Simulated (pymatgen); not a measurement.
# Simulated neutron powder pattern of Sr₂NiWO₆

Sr₂NiWO₆ is tetragonal, space group I4/m (No. 87). What is shown is a simulation from the crystal structure: neutrons of 1.594 Å, from 10° to 75°, kinematic theory, the atoms at rest. Only the 25 strongest lines are included.

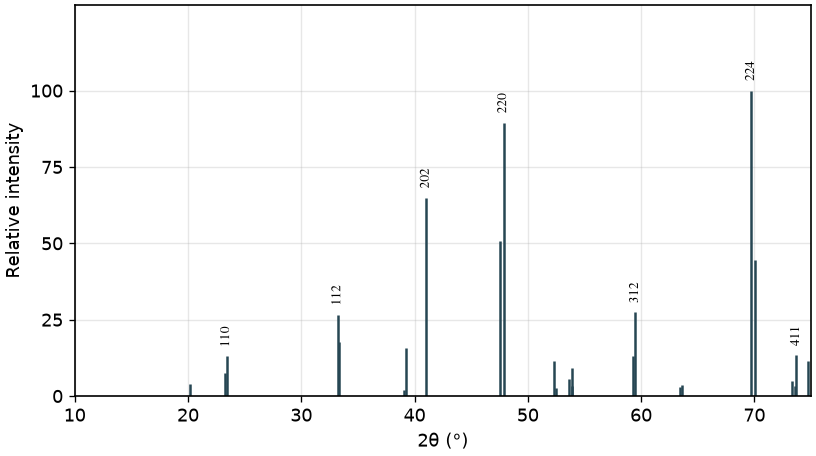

**Which spacing of lattice planes gives the strongest line?** d = λ / (2 sin θ) = 1.5940 / (2 × sin 34.870°) = 1.394 Å; the planes are (224).

**Where would the line at 70.02° stand with neutrons of 1.8 Å?** The spacing stays at 1.389 Å, so sin θ = 1.8 / (2 × 1.389) = 0.6479 and 2θ = 80.8°.

**(220) stands at 47.86° and (004) at 47.52°. What are a and c of this tetragonal cell?** (220) gives a = d√(h² + k²) = 1.965 × 2.828 = 5.56 Å; (004) gives c = 4d = 4 × 1.978 = 7.91 Å.

Run time: 1.2 s on 1 thread of Arm Neoverse V2, shared host (pymatgen, neutron powder pattern, Sr2NiWO6).
